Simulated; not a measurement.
# SiH4+ (doublet): correlated methods under varied settings at distance Si1–H3 = 1.717 Å

What do other methods and options give for SiH4+ (doublet) at this geometry, and how long do they take?

Method: the settings change from run to run; program: unnamed code, Gaussian basis.

19 further runs of the same task are left out: 14 that didn't finish, 5 set aside as unsound or not needed.

## 1. What is computed

The geometry derives from a PBE0/def2-TZVP stationary point (not a proven minimum). One bond is set to the value named and the two fragments are kept rigid.

5 atoms, charge 1, spin multiplicity 2.

Atoms are counted from 1 here; the program's logs count them from 0.

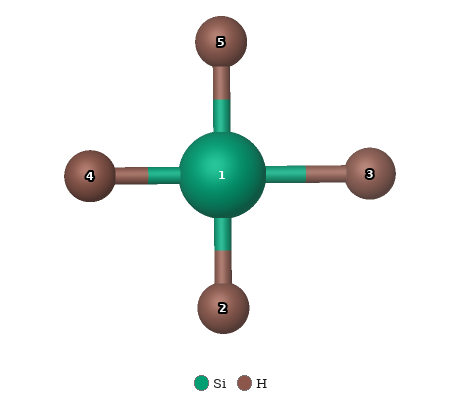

The structure; silicon teal, hydrogen brown; atoms are numbered from 1 in the order of the file.

## 2. CCSD(T) on ROHF/6-31G

Input file in.yaml:

```yaml
crystal:
  periodic: [false, false, false]
  atoms:
    - {symbol: Si, position_ang: [0.000062, 0.003965, -0.003990]}
    - {symbol: H, position_ang: [-0.011104, 1.094820, 1.079793]}
    - {symbol: H, position_ang: [-0.018745, -1.206207, 1.213885]}
    - {symbol: H, position_ang: [0.016905, 1.087798, -1.094723]}
    - {symbol: H, position_ang: [0.011228, -1.086890, -1.087773]}
basis:
  gaussian: {orbitals: 6-31G}
total_charge: 1
magnetization: {spin_polarized: false, initial_magnetization: 1}
correlation: {method: ccsd_t, electrons: valence, diis_vectors: 1}
accuracy: high
scf: {lower_state_search: light}
```

Command:

```bash
> dft run in.yaml --threads 1 --pin off --events-out ev --progress --plain --max-ram 2393MiB
```

Output:

```text
Functional definition: HF
  name "HF"
  cite "Fock, Z. Phys. 61, 126 (1930) doi:10.1007/BF01340294"
  parent pbe
  exchange = exact_x
  correlation = 0
471 factors; integrals over basis functions are off by at most 3.0e-9 eV
mean field evaluation 1: about -7910.3972 eV, gradient 6.3e0 eV
mean field evaluation 2: about -7910.3979 eV, gradient 6.3e0 eV
mean field evaluation 4: about -7910.6178 eV, gradient 3.7e-1 eV
mean field evaluation 8: about -7910.6278 eV, gradient 1.2e-2 eV
mean field evaluation 16: about -7910.6212 eV, gradient 2.5e-1 eV
mean field evaluation 32: about -7908.2699 eV, gradient 4.2e-3 eV
mean field -7910.62775491 eV, -290.7102079769 hartree, gradient 1.8e-8 eV, S^2 0.750000; 1 other end points of the search recorded, 0 dependent functions left out
determinant -7910.62775491 eV, -290.7102079769 hartree, with singles and doubles -7913.14496636 eV, -290.8027137914 hartree
determinant -7908.26990965 eV, -290.6235587617 hartree, with singles and doubles -7911.44519214 eV, -290.7402482408 hartree
5 core orbitals not correlated: weight in the atoms' cores, before any rotation towards them, 1.000 or more for the frozen orbitals, at most 0.000 for the correlated occupied ones
reference -7910.62775491 eV, -290.7102079769 hartree; 4, 3 occupied and 12, 13 virtual orbitals, 471 factors
second order -1.57385244 eV of doubles, -0.17493522 eV of singles
cycle   1  -2.51701777 eV  change    1.9e-4 eV  update   4.2e-4
cycle   2  -2.51685341 eV  change    1.6e-4 eV  update   2.5e-4
cycle   3  -2.51682611 eV  change    2.7e-5 eV  update   9.0e-5
cycle   4  -2.51682003 eV  change    6.1e-6 eV  update   4.2e-5
cycle   5  -2.51683886 eV  change   -1.9e-5 eV  update   2.0e-5
cycle   6  -2.51685096 eV  change   -1.2e-5 eV  update   7.7e-6
cycle   7  -2.51685821 eV  change   -7.2e-6 eV  update   3.2e-6
cycle   8  -2.51686076 eV  change   -2.6e-6 eV  update   1.5e-6
cycle   9  -2.51686185 eV  change   -1.1e-6 eV  update   6.3e-7
cycle  10  -2.51686212 eV  change   -2.6e-7 eV  update   2.7e-7
cycle  11  -2.51686222 eV  change   -1.1e-7 eV  update   1.2e-7
cycle  12  -2.51686228 eV  change   -5.4e-8 eV  update   6.4e-8
cycle  13  -2.51686230 eV  change   -2.2e-8 eV  update   3.4e-8
cycle  14  -2.51686230 eV  change   3.8e-11 eV  update   2.4e-8
cycle  15  -2.51686214 eV  change    1.6e-7 eV  update   7.1e-8
cycle  16  -2.51686206 eV  change    8.0e-8 eV  update   2.6e-8
cycle  17  -2.51686204 eV  change    1.3e-8 eV  update   7.4e-9
cycle  18  -2.51686204 eV  change   5.5e-10 eV  update   3.3e-9
cycle  19  -2.51686204 eV  change   -1.8e-9 eV  update   1.5e-9
cycle  20  -2.51686205 eV  change   -1.2e-9 eV  update  6.4e-10
cycle  21  -2.51686205 eV  change  -5.1e-10 eV  update  2.7e-10
perturbative correction -0.03420362 eV, -0.0012569598 hartree
Total energy: -7913.17882058 eV, -290.8039579109 hartree
```

It took 0.48 s on 1 thread of Intel Xeon 6975P-C, shared host.

From the report: correlation -2.5511 eV; T1 0.035; largest double amplitude 0.07.

## 3. CISDT/6-31G

Changes to in.yaml since step 2:

```diff
@@ -12,4 +12,2 @@
 magnetization: {spin_polarized: false, initial_magnetization: 1}
-correlation: {method: ccsd_t, electrons: valence, diis_vectors: 1}
-accuracy: high
-scf: {lower_state_search: light}
+correlation: {active_space: {ras: {orbitals: [3, 1, 12], electrons: 7, max_holes: 3, max_particles: 3}, fixed_orbitals: true}}
```

The command is unchanged.

Output:

```text
Functional definition: HF
  name "HF"
  cite "Fock, Z. Phys. 61, 126 (1930) doi:10.1007/BF01340294"
  parent pbe
  exchange = exact_x
  correlation = 0
268 factors; integrals over basis functions are off by at most 2.0e-4 eV
mean field evaluation 1: about -7910.3978 eV, gradient 6.3e0 eV
mean field evaluation 2: about -7910.3980 eV, gradient 6.3e0 eV
mean field evaluation 4: about -7910.6178 eV, gradient 3.7e-1 eV
mean field evaluation 8: about -7910.6277 eV, gradient 1.1e-2 eV
mean field -7910.62766209 eV, -290.7102045657 hartree, gradient 8.6e-7 eV, S^2 0.750000; 0 other end points of the search recorded, 0 dependent functions left out
reference -7910.62766209 eV, -290.7102045657 hartree; 9, 8 occupied and 12, 13 virtual orbitals, 268 factors
state -7913.14730620 eV, -290.8027997790 hartree
Total energy: -7913.14730620 eV, -290.8027997790 hartree
```

Run time: 0.51 s. Hardware: 1 thread of Intel Xeon 6975P-C, shared host.

From the report: 12,863 determinants.

## 4. MRCISD+Q(relaxed)(1,5)/6-31G

Changes to in.yaml since step 3:

```diff
@@ -12,2 +12,2 @@
 magnetization: {spin_polarized: false, initial_magnetization: 1}
-correlation: {active_space: {ras: {orbitals: [3, 1, 12], electrons: 7, max_holes: 3, max_particles: 3}, fixed_orbitals: true}}
+correlation: {method: fic_mrcisd_q_relaxed, electrons: outside_noble_gas, active_space: {window: {electrons: 1, orbitals: 5}}}
```

The command is unchanged.

Output:

```text
Functional definition: HF
  name "HF"
  cite "Fock, Z. Phys. 61, 126 (1930) doi:10.1007/BF01340294"
  parent pbe
  exchange = exact_x
  correlation = 0
268 factors; integrals over basis functions are off by at most 2.0e-4 eV
mean field evaluation 1: about -7910.3978 eV, gradient 6.3e0 eV
mean field evaluation 2: about -7910.3980 eV, gradient 6.3e0 eV
mean field evaluation 4: about -7910.6178 eV, gradient 3.7e-1 eV
mean field evaluation 8: about -7910.6277 eV, gradient 1.1e-2 eV
mean field -7910.62766209 eV, -290.7102045657 hartree, gradient 8.6e-7 eV, S^2 0.750000; 0 other end points of the search recorded, 0 dependent functions left out
reference -7910.62766209 eV, -290.7102045657 hartree; 9, 8 occupied and 12, 13 virtual orbitals, 268 factors
state -7910.62766209 eV, -290.7102045657 hartree
contracted CI cycle   1: correlation 0.00000000 eV, 0.0000000000 hartree, residual 9.63e0 eV
contracted CI cycle   2: correlation -2.29429161 eV, -0.0843136615 hartree, residual 1.99e0 eV
contracted CI cycle   3: correlation -2.40089014 eV, -0.0882310854 hartree, residual 5.82e-1 eV
contracted CI cycle   4: correlation -2.40961610 eV, -0.0885517586 hartree, residual 1.96e-1 eV
contracted CI cycle   5: correlation -2.41074475 eV, -0.0885932354 hartree, residual 7.95e-2 eV
contracted CI cycle   6: correlation -2.41093163 eV, -0.0886001033 hartree, residual 3.04e-2 eV
contracted CI cycle   7: correlation -2.41095570 eV, -0.0886009877 hartree, residual 9.80e-3 eV
contracted CI cycle   8: correlation -2.41095834 eV, -0.0886010848 hartree, residual 3.09e-3 eV
contracted CI cycle   9: correlation -2.41095866 eV, -0.0886010964 hartree, residual 1.25e-3 eV
contracted CI cycle  10: correlation -2.41095870 eV, -0.0886010980 hartree, residual 4.07e-4 eV
state -7910.62766209 eV, -290.7102045657 hartree; corrected -7913.23741391 eV, -290.8061111763 hartree
WARN: 4 active orbitals are nearly empty or full. The corrections depend on them more than the energy does, and are more stable in an active space without them
Total energy: -7913.23741391 eV, -290.8061111763 hartree
```

Wall time 0.81 s (1 thread of Intel Xeon 6975P-C, shared host).

From the report: 3 determinants; active occupations 1.00, 0.00, 0.00, 0.00, 0.00. The report marks this result as in doubt.

## 5. CASSCF(5,5)/6-31G

Changes to in.yaml since step 4:

```diff
@@ -12,2 +12,3 @@
 magnetization: {spin_polarized: false, initial_magnetization: 1}
-correlation: {method: fic_mrcisd_q_relaxed, electrons: outside_noble_gas, active_space: {window: {electrons: 1, orbitals: 5}}}
+correlation: {active_space: {window: {electrons: 5, orbitals: 5}}}
+scf: {lower_state_search: light}
```

Launched as before.

Output:

```text
Functional definition: HF
  name "HF"
  cite "Fock, Z. Phys. 61, 126 (1930) doi:10.1007/BF01340294"
  parent pbe
  exchange = exact_x
  correlation = 0
268 factors; integrals over basis functions are off by at most 2.0e-4 eV
mean field evaluation 1: about -7910.3978 eV, gradient 6.3e0 eV
mean field evaluation 2: about -7910.3980 eV, gradient 6.3e0 eV
mean field evaluation 4: about -7910.6178 eV, gradient 3.7e-1 eV
mean field evaluation 8: about -7910.6277 eV, gradient 1.1e-2 eV
mean field -7910.62766209 eV, -290.7102045657 hartree, gradient 8.6e-7 eV, S^2 0.750000; 0 other end points of the search recorded, 0 dependent functions left out
reference -7910.62766209 eV, -290.7102045657 hartree; 9, 8 occupied and 12, 13 virtual orbitals, 268 factors
state -7911.91230376 eV, -290.7574142763 hartree
2 active orbitals were swapped for others, from the solution at -7911.90595024 eV, -290.7571807889 hartree to that at -7911.91230376 eV, -290.7574142763 hartree; typed "places" are swapped only where nearly empty or full, and so, without "given_window_search", are "orbital_numbers", "shells" and a window whose orbitals a file names under [Active]
Total energy: -7911.91230376 eV, -290.7574142763 hartree
```

Wall time 0.57 s (1 thread of Intel Xeon 6975P-C, shared host).

From the report: 100 determinants; active occupations 1.96, 1.96, 1.00, 0.05, 0.03.

## 6. NEVPT4(SD)(1,8)/6-31G

Changes to in.yaml since step 5:

```diff
@@ -12,3 +12,4 @@
 magnetization: {spin_polarized: false, initial_magnetization: 1}
-correlation: {active_space: {window: {electrons: 5, orbitals: 5}}}
-scf: {lower_state_search: light}
+hamiltonian: {pseudopotentials: {relativity: scalar}}
+correlation: {method: fic_nevpt4_sd, electrons: outside_noble_gas, active_space: {window: {electrons: 1, orbitals: 8}}}
+scf: {lower_state_search: off}
```

Same command.

Output:

```text
Functional definition: HF
  name "HF"
  cite "Fock, Z. Phys. 61, 126 (1930) doi:10.1007/BF01340294"
  parent pbe
  exchange = exact_x
  correlation = 0
these checks for a lower state are left out or cut short: stability, starts, cluster_reference, orbital_swaps, neighbouring_geometries, increment
271 factors; integrals over basis functions are off by at most 2.0e-4 eV
mean field evaluation 1: about -7925.2233 eV, gradient 6.3e0 eV
mean field evaluation 2: about -7925.2235 eV, gradient 6.3e0 eV
mean field evaluation 4: about -7925.4432 eV, gradient 3.7e-1 eV
mean field evaluation 8: about -7925.4531 eV, gradient 1.2e-2 eV
mean field -7925.45314552 eV, -291.2550310328 hartree, gradient 8.8e-7 eV, S^2 0.750000; 0 other end points of the search recorded, 0 dependent functions left out
reference -7925.45314552 eV, -291.2550310328 hartree; 9, 8 occupied and 12, 13 virtual orbitals, 271 factors
state -7925.45314552 eV, -291.2550310328 hartree
state -7925.45314552 eV, -291.2550310328 hartree; corrected -7927.89872859 eV, -291.3449045528 hartree
WARN: 7 active orbitals are nearly empty or full. The corrections depend on them more than the energy does, and are more stable in an active space without them
Total energy: -7927.89872859 eV, -291.3449045528 hartree
Relativity: scalar
Checks for a lower state left out: stability, starts, cluster_reference, orbital_swaps, neighbouring_geometries, increment
```

Run time: 0.93 s. Hardware: 1 thread of Intel Xeon 6975P-C, shared host.

From the report: 5 determinants; active occupations 1.00, 0.00, 0.00, 0.00, 0.00, 0.00, 0.00, 0.00. The report marks this result as in doubt.

(Part 1 of 2 ends here.)
